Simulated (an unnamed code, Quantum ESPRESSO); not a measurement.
# SrO (Fm-3m): Raman and infrared activity, part 2 of 3

Which lines does SrO (Fm-3m) show in Raman and infrared spectra?

Quantum ESPRESSO 8.0 development, patched; DFT LDA, scalar-relativistic, plane waves, PseudoDojo norm-conserving pseudopotentials.

So far. Step 2 (A probe with smearing): A gap of 3.2 eV opens on this mesh, so the crystal is taken as an insulator; the start stands at -4.0 GPa. Step 4 (Ground state): The cell stands at -0.029 GPa, close enough for phonons. The relaxed cell has a = 5.061 Å (conventional setting).

The database entry behind the starting cell differs from later determinations by our own check (about 0.5 % short), so it need not match the best structure at ambient conditions.

### Step 5. Zone-centre response

At q = 0 one unit cell holds all displacements; symmetry groups them into irreducible representations that are solved one by one. The response to a field gives ε∞ and the Born charges, which polar modes need. Third-order response adds the Raman tensors.

ph.in

```
phonons
 &inputph
    prefix='x',
    outdir='./tmp',
    fildyn='g.dyn',
    tr2_ph=1.0d-18,
    epsil=.true.,
    lraman=.true.,
    elop=.true.,
 /
0.000000000000 0.000000000000 0.000000000000
```

On the command line:

```sh
$ OMP_NUM_THREADS=1 mpirun -n 2 ph.x -nk 2 -in ph.in > ph.out
```

The program printed:

```text
[banners, grids, parts of the stress and lines that vanish by symmetry left out]
[banner, memory and clock lines left out]
Program PHONON v.8.0dev

     Dynamical matrices for q-points given in input
     (   1q-points):
       N         xq(1)         xq(2)         xq(3)
       1   0.000000000   0.000000000   0.000000000

     ./tmp/x.save/

     IMPORTANT: XC functional enforced from input :
     Exchange-correlation= PW
                           (   1   4   0   0   0   0   0)
     Any further DFT definition will be discarded
     Please, verify this is what you really want

     G-vector sticks info

     Reading collected, re-writing distributed wavefunctions in ./tmp/

     Number and degeneracy of irreps per q-point
       N         xq(1)         xq(2)         xq(3)   N irreps
       1   0.000000000   0.000000000   0.000000000       2
        3   3

     Calculation of q =    0.0000000   0.0000000   0.0000000

     phonons

     bravais-lattice index     =            0
     lattice parameter (alat)  =       6.7628  a.u.
     unit-cell volume          =     218.7046 (a.u.)^3
     number of atoms/cell      =            2
     number of atomic types    =            2
     kinetic-energy cut-off    =      84.0000  Ry
     charge density cut-off    =     336.0000  Ry
     convergence threshold     =      1.0E-18
     beta                      =       0.7000
     number of iterations used =            4
     Exchange-correlation= PW
                           (   1   4   0   0   0   0   0)

     celldm(1)=    6.76276  celldm(2)=    0.00000  celldm(3)=    0.00000
     celldm(4)=    0.00000  celldm(5)=    0.00000  celldm(6)=    0.00000

     crystal axes: (cart. coord. in units of alat)
               a(1) = ( -0.7071  0.0000  0.7071 )
               a(2) = (  0.0000  0.7071  0.7071 )
               a(3) = ( -0.7071  0.7071  0.0000 )

     reciprocal axes: (cart. coord. in units 2 pi/alat)
               b(1) = ( -0.7071 -0.7071  0.7071 )
               b(2) = (  0.7071  0.7071  0.7071 )
               b(3) = ( -0.7071  0.7071 -0.7071 )

     Atoms inside the unit cell:

     Cartesian axes

     site n.  atom      mass           positions (alat units)
        1  Sr     87.6200   tau(    1) = (   -0.70711    0.70711    0.70711  )
        2  O      15.9990   tau(    2) = (    0.00000    0.00000    0.00000  )

     Computing dynamical matrix for
                    q = (   0.0000000   0.0000000   0.0000000 )

     49 Sym.Ops. (with q -> -q+G )

     G cutoff =  389.2496  (  22659 G-vectors)     FFT grid: ( 40, 40, 40)
     number of k points=    29
                       cart. coord. in units 2pi/alat
        k(    1) = (   0.0000000   0.0000000   0.0000000), wk =   0.0039062
        k(    2) = (  -0.0883883   0.0883883  -0.0883883), wk =   0.0312500
        k(    3) = (  -0.1767767   0.1767767  -0.1767767), wk =   0.0312500
        [... further k-points left out ...]

     PseudoPot. # 1 for Sr read from file:
     ./pseudo/Sr.upf
     Pseudo is Norm-conserving + core correction, Zval = 10.0

     PseudoPot. # 2 for O  read from file:
     ./pseudo/O.upf
     Pseudo is Norm-conserving + core correction, Zval =  6.0

     Mode symmetry, O_h (m-3m)  point group:

     Electric field:
     Dielectric constant
     Born effective charges as d Force / d E
     Raman tensor
     Electro-optic tensor

     Atomic displacements:
     There are    2 irreducible representations

     Representation     1      3 modes -  To be done

     Representation     2      3 modes -  To be done

     Alpha used in Ewald sum =   2.8000

     Electric Fields Calculation

     The passes end when |ddv_scf|^2 is under  8.7E-20 (on this mesh; tr2_ph alone asks  1.0E-18)

      iter #   1   av.it.:   6.8
      thresh= 1.000E-02 alpha_mix =  0.700 |ddv_scf|^2 =  4.972E-08

      [... iterations left out ...]
      iter #   8   av.it.:  12.4
      thresh= 3.223E-10 alpha_mix =  0.700 |ddv_scf|^2 =  8.244E-21

     End of electric fields calculation

          Dielectric constant in cartesian axis

          (       3.863204629      -0.000000000      -0.000000000 )
          (      -0.000000000       3.863204629       0.000000000 )
          (      -0.000000000       0.000000000       3.863204629 )

          Effective charges (d Force / dE) in cartesian axis without acoustic sum rule applied (asr)

           atom    1  Sr    Mean Z*:        2.47575
      Ex  (        2.47575        0.00000        0.00000 )
      Ey  (        0.00000        2.47575        0.00000 )
      Ez  (        0.00000        0.00000        2.47575 )
           atom    2  O     Mean Z*:       -2.47609
      Ex  (       -2.47609        0.00000        0.00000 )
      Ey  (        0.00000       -2.47609       -0.00000 )
      Ez  (        0.00000       -0.00000       -2.47609 )

          Effective charges Sum: Mean:       -0.00034
             -0.00034        0.00000        0.00000
              0.00000       -0.00034       -0.00000
              0.00000       -0.00000       -0.00034

          Effective charges (d Force / dE) in cartesian axis with asr applied:
           atom    1  Sr    Mean Z*:        2.47592
      E*x (        2.47592       -0.00000       -0.00000 )
      E*y (       -0.00000        2.47592        0.00000 )
      E*z (       -0.00000        0.00000        2.47592 )
           atom    2  O     Mean Z*:       -2.47592
      E*x (       -2.47592        0.00000        0.00000 )
      E*y (        0.00000       -2.47592       -0.00000 )
      E*z (        0.00000       -0.00000       -2.47592 )

     Calling punch_plot_e
     Writing on file  drho

     Computing Pc [DH,Drho] |psi>

     Derivative coefficient:  0.001000    Threshold: 1.00E-12
     Non-scf  u_k: avg # of iterations = 18.7
     Non-scf Du_k: avg # of iterations = 30.2

          Dielectric constant from finite-differences

          (       3.863224245       0.000000000       0.000000000 )
          (       0.000000000       3.863224245       0.000000000 )
          (       0.000000000       0.000000000       3.863224245 )

              Electro-optic tensor is defined as
            the derivative of the dielectric tensor
              with respect to one electric field
                 units are Rydberg a.u.

            to obtain the static chi^2 multiply by 1/2

            to convert to pm/Volt multiply per 2.7502

          Electro-optic tensor in cartesian axis:

          (      -0.000000000       0.000000000      -0.000000000 )
          (      -0.000000000      -0.000000000       0.000000000 )
          (       0.000000000       0.000000000       0.000000000 )

          (      -0.000000000       0.000000000      -0.000000000 )
          (      -0.000000000       0.000000000      -0.000000000 )
          (       0.000000000      -0.000000000       0.000000000 )

          (       0.000000000      -0.000000000      -0.000000000 )
          (       0.000000000      -0.000000000       0.000000000 )
          (      -0.000000000       0.000000000      -0.000000000 )

          Electro-optic tensor: contribution #   1

          (      -0.000000000       0.000000000      -0.000000000 )
          (       0.000000000       0.000000000      -0.000000000 )
          (      -0.000000000      -0.000000000      -0.000000000 )

          (      -0.000000000       0.000000000      -0.000000000 )
          (       0.000000000       0.000000000      -0.000000000 )
          (      -0.000000000       0.000000000      -0.000000000 )

          (      -0.000000000       0.000000000      -0.000000000 )
          (      -0.000000000       0.000000000      -0.000000000 )
          (       0.000000000       0.000000000       0.000000000 )

          Electro-optic tensor: contribution #   2

          (       0.000000000       0.000000000      -0.000000000 )
          (      -0.000000000      -0.000000000      -0.000000000 )
          (      -0.000000000       0.000000000       0.000000000 )

          (      -0.000000000       0.000000000       0.000000000 )
          (      -0.000000000      -0.000000000       0.000000000 )
          (      -0.000000000       0.000000000      -0.000000000 )

          (       0.000000000       0.000000000      -0.000000000 )
          (      -0.000000000      -0.000000000      -0.000000000 )
          (       0.000000000       0.000000000       0.000000000 )

     Computing Second order response

      iter #   1   av.it.:   9.5
      thresh= 1.000E-02 alpha_mix =  0.700 |ddv_scf|^2 =  1.109E-06

      [... iterations left out ...]
      iter #  10   av.it.:  12.5
      thresh= 2.579E-11 alpha_mix =  0.700 |ddv_scf|^2 =  3.712E-21

          Raman tensor (au^-1) in cartesian axis

           atom      1
          (      -0.000000000      -0.000000000       0.000000000 )
          (      -0.000000000      -0.000000000      -0.000000000 )
          (      -0.000000000      -0.000000000      -0.000000000 )

          (      -0.000000000      -0.000000000      -0.000000000 )
          (       0.000000000       0.000000000      -0.000000000 )
          (      -0.000000000      -0.000000000       0.000000000 )

          (       0.000000000      -0.000000000       0.000000000 )
          (      -0.000000000      -0.000000000       0.000000000 )
          (       0.000000000       0.000000000       0.000000000 )

           atom      2
          (      -0.000000000      -0.000000000       0.000000000 )
          (      -0.000000000      -0.000000000       0.000000000 )
          (       0.000000000       0.000000000      -0.000000000 )

          (      -0.000000000       0.000000000      -0.000000000 )
          (      -0.000000000      -0.000000000       0.000000000 )
          (       0.000000000       0.000000000      -0.000000000 )

          (      -0.000000000      -0.000000000       0.000000000 )
          (       0.000000000      -0.000000000       0.000000000 )
          (      -0.000000000       0.000000000      -0.000000000 )

     Raman tensor (A^2)

     atom #    1    pol.  1
     -0.139679188587E-21     -0.305013738342E-21      0.475099280907E-23
     -0.244201030386E-21     -0.162483954070E-21     -0.161533755508E-22
     -0.104521841800E-22     -0.921692604959E-22     -0.147280777081E-21
     atom #    1    pol.  2
     -0.183388322430E-21     -0.408585381580E-22     -0.107372437485E-21
      0.199541697981E-22      0.424738757131E-21     -0.208093485037E-21
[...]
atom #    1    pol.  3
[...]
atom #    2    pol.  1
[...]
atom #    2    pol.  2
[...]
atom #    2    pol.  3
[...]
-0.256553611690E-22      0.248001824633E-21     -0.147280777081E-21

     Representation #   1 modes #   1   2   3

     Self-consistent Calculation

     The passes end when |ddv_scf|^2 is under  8.7E-20 (on this mesh; tr2_ph alone asks  1.0E-18)

      iter #   1   av.it.:   7.0
      thresh= 1.000E-02 alpha_mix =  0.700 |ddv_scf|^2 =  7.085E-07

      [... iterations left out ...]
      iter #   8   av.it.:  12.8
      thresh= 3.418E-10 alpha_mix =  0.700 |ddv_scf|^2 =  2.996E-20

     End of self-consistent calculation

     Convergence has been achieved

     Representation #   2 modes #   4   5   6

     Self-consistent Calculation

     The passes end when |ddv_scf|^2 is under  8.7E-20 (on this mesh; tr2_ph alone asks  1.0E-18)

      iter #   1   av.it.:   7.5
      thresh= 1.000E-02 alpha_mix =  0.700 |ddv_scf|^2 =  5.417E-07

      [... iterations left out ...]
      iter #   8   av.it.:  12.7
      thresh= 2.361E-10 alpha_mix =  0.700 |ddv_scf|^2 =  3.930E-20

     End of self-consistent calculation

     Convergence has been achieved

     Number of q in the star =    1
     List of q in the star:
          1   0.000000000   0.000000000   0.000000000

          Dielectric constant in cartesian axis

          (       3.863204629      -0.000000000      -0.000000000 )
          (      -0.000000000       3.863204629       0.000000000 )
          (      -0.000000000       0.000000000       3.863204629 )

          Effective charges (d Force / dE) in cartesian axis without acoustic sum rule applied (asr)

           atom    1  Sr    Mean Z*:        2.47575
      Ex  (        2.47575        0.00000        0.00000 )
      Ey  (        0.00000        2.47575        0.00000 )
      Ez  (        0.00000        0.00000        2.47575 )
           atom    2  O     Mean Z*:       -2.47609
      Ex  (       -2.47609        0.00000        0.00000 )
      Ey  (        0.00000       -2.47609       -0.00000 )
      Ez  (        0.00000       -0.00000       -2.47609 )

          Effective charges Sum: Mean:       -0.00034
             -0.00034        0.00000        0.00000
              0.00000       -0.00034       -0.00000
              0.00000       -0.00000       -0.00034

          Effective charges (d Force / dE) in cartesian axis with asr applied:
           atom    1  Sr    Mean Z*:        2.47592
      E*x (        2.47592       -0.00000       -0.00000 )
      E*y (       -0.00000        2.47592        0.00000 )
      E*z (       -0.00000        0.00000        2.47592 )
           atom    2  O     Mean Z*:       -2.47592
      E*x (       -2.47592        0.00000        0.00000 )
      E*y (        0.00000       -2.47592       -0.00000 )
      E*z (        0.00000       -0.00000       -2.47592 )

     Diagonalizing the dynamical matrix

     q = (    0.000000000   0.000000000   0.000000000 )

 **************************************************************************
     freq (    1) =      -0.039368 [THz] =      -1.313179 [cm-1]
     freq (    2) =      -0.039368 [THz] =      -1.313179 [cm-1]
     freq (    3) =      -0.039368 [THz] =      -1.313179 [cm-1]
     freq (    4) =       6.494867 [THz] =     216.645429 [cm-1]
     freq (    5) =       6.494867 [THz] =     216.645429 [cm-1]
     freq (    6) =       6.494867 [THz] =     216.645429 [cm-1]
 **************************************************************************

     Mode symmetry, O_h (m-3m)  point group:

     freq (   1-   3) =         -1.3  [cm-1]   --> T_1u G_15  G_4- I
     freq (   4-   6) =        216.6  [cm-1]   --> T_1u G_15  G_4- I
```

Numbers from this step:

- miss of the charge sum rule: 3.40e-4 e
- largest acoustic frequency at the zone centre before the sum rule: -1.31 cm⁻¹
- highest optical zone-centre mode (no LO-TO term): 216.7 cm⁻¹
- lowest optical zone-centre mode: 216.7 cm⁻¹
- mean high-frequency dielectric constant: 3.863
- largest Born charge in size (third of the trace): 2.476 e

Born charge (rows field, columns displacement), before the sum rule (e), principal values of the symmetric part by kind of site:

```csv
atom,atoms with these values,low,middle,high,mean
Sr1,1,2.48,2.48,2.48,2.48
O2,1,-2.48,-2.48,-2.48,-2.48
```

In full for O2:

```
-2.48  0.00  0.00
 0.00 -2.48  0.00
 0.00  0.00 -2.48
```

High-frequency dielectric tensor:

```
3.86 0.00 0.00
0.00 3.86 0.00
0.00 0.00 3.86
```

The acoustic modes at Γ come out as far as 1.3 cm⁻¹ from zero, where they should vanish, a small numerical error; the Born charges miss their sum rule by 3.4e-4 e, which is good.

### Step 6. Zone-centre analysis

A rigid shift of the crystal must cost nothing, but grids and finite bases break this; the acoustic sum rule is imposed before the matrix is diagonalised again. With Born charges the intensities follow, and the static dielectric tensor.

dynmat.in

```
 &input
    fildyn='g.dyn',
    asr='simple',
    fileig='dynmat.eig',
    lperm=.true.,
 /
```

On the command line:

```sh
$ dynmat.x -in dynmat.in > dynmat.out
```

The program printed:

```text
[banner, memory and clock lines left out]
Program DYNMAT v.8.0dev

     Reading Dynamical Matrix from file g.dyn
     ...Force constants read
     ...epsilon and Z* read
     ...Raman cross sections read
     A direction for q was not specified:TO-LO splitting will be absent

     Polarizability (A^3 units)
     multiply by 0.511666 for Clausius-Mossotti correction (not under assume_isolated = 'mt')
         7.384206   -0.000000   -0.000000
        -0.000000    7.384206    0.000000
        -0.000000    0.000000    7.384206

     IR activities are in (D/A)^2/amu units

# mode   [cm-1]    [THz]      IR
    1     -0.00   -0.0000    0.0000
    2      0.00    0.0000    0.0000
    3      0.00    0.0000    0.0000
    4    216.67    6.4957   10.4541
    5    216.67    6.4957   10.4541
    6    216.67    6.4957   10.4541

Electronic dielectric permittivity tensor (relative, adimensional)
         3.863205   -0.000000   -0.000000
        -0.000000    3.863205    0.000000
        -0.000000    0.000000    3.863205

 ... with zone-center polar mode contributions
        18.517725   -0.000000   -0.000000
        -0.000000   18.517725    0.000000
        -0.000000    0.000000   18.517725
```

Read from the output:

```yaml
mean_static_dielectric_constant: 18.52
```

Unit eigenvectors of the mass-weighted matrix after the sum rule; no LO-TO term. The modes at Γ (shares of kinetic energy by element, %):

```csv
mode,frequency (cm⁻¹),symmetry,Sr %,O %
1,0.0,acoustic,85,15
2,0.0,acoustic,85,15
3,0.0,acoustic,85,15
4,216.7,T1u,15,85
5,216.7,T1u,15,85
6,216.7,T1u,15,85
```

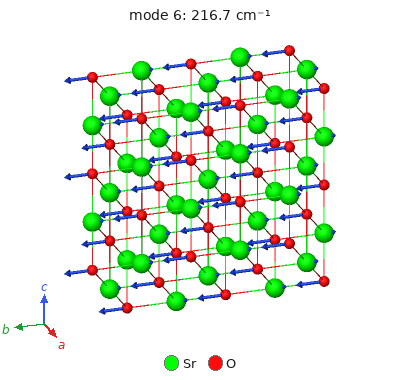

Displacement patterns of mode 6 at Γ; arrows are exaggerated. 1×2×2 conventional cells are drawn. Some periodic images of atoms are drawn too.

Degenerate modes summed, no LO-TO term. Infrared lines, with heights relative to the strongest:

```csv
position (cm⁻¹),lines merged,label,"IR intensity, relative"
217,3,T1u,100
```

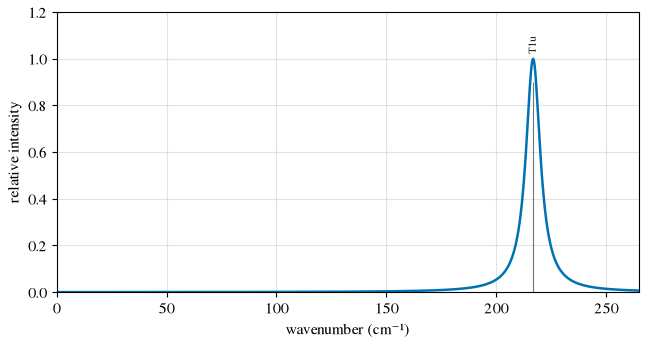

The infrared spectrum, broadened with Lorentzians of width 8 cm⁻¹; bars mark the lines.

Static dielectric tensor (ions relaxed, fixed cell):

```
18.52  0.00  0.00
 0.00 18.52  0.00
 0.00  0.00 18.52
```

The rule moves no optical mode by more than 0.1 cm⁻¹.

### Step 7. Sum rules set otherwise (asr no)

Without the rule the raw error of the acoustic modes shows.

dynmat.in

```
 &input
    fildyn='g.dyn',
    asr='no',
    fileig='dynmat.eig',
    lperm=.true.,
 /
```

On the command line:

```sh
$ dynmat.x -in dynmat.in > dynmat.out
```

The program printed:

```text
[banner, memory and clock lines left out]
Program DYNMAT v.8.0dev

     Reading Dynamical Matrix from file g.dyn
     ...Force constants read
     ...epsilon and Z* read
     ...Raman cross sections read
     A direction for q was not specified:TO-LO splitting will be absent

     Polarizability (A^3 units)
     multiply by 0.511666 for Clausius-Mossotti correction (not under assume_isolated = 'mt')
         7.384206   -0.000000   -0.000000
        -0.000000    7.384206    0.000000
        -0.000000    0.000000    7.384206

     IR activities are in (D/A)^2/amu units

# mode   [cm-1]    [THz]      IR
    1     -1.31   -0.0394    0.0000
    2     -1.31   -0.0394    0.0000
    3     -1.31   -0.0394    0.0000
    4    216.65    6.4949   10.4550
    5    216.65    6.4949   10.4550
    6    216.65    6.4949   10.4550

Electronic dielectric permittivity tensor (relative, adimensional)
         3.863205   -0.000000   -0.000000
        -0.000000    3.863205    0.000000
        -0.000000    0.000000    3.863205

 ... with zone-center polar mode contributions
        18.522694    0.000000   -0.000000
         0.000000   18.522694   -0.000000
        -0.000000   -0.000000   18.522694
```

Zone-centre frequencies as printed; negative means imaginary. Modes:

```csv
mode,frequency (cm⁻¹)
1,-1.31
2,-1.31
3,-1.31
4,216.7
5,216.7
6,216.7
```

Against the first rule no mode moves by more than 1.4 cm⁻¹.

[end of part 2 of 3]

[Host names and launcher messages were left out of these logs when they were recorded.]

[Logs are printed without paths, hosts, clocks, repeated set-up lines and the standing remarks that a program may print on its own settings, such as how far it seeks lower states.]

[Hosts, paths, dates, database ids (printed as entryN), source tags and the programs' standing remarks are cut or masked in the printed files.]
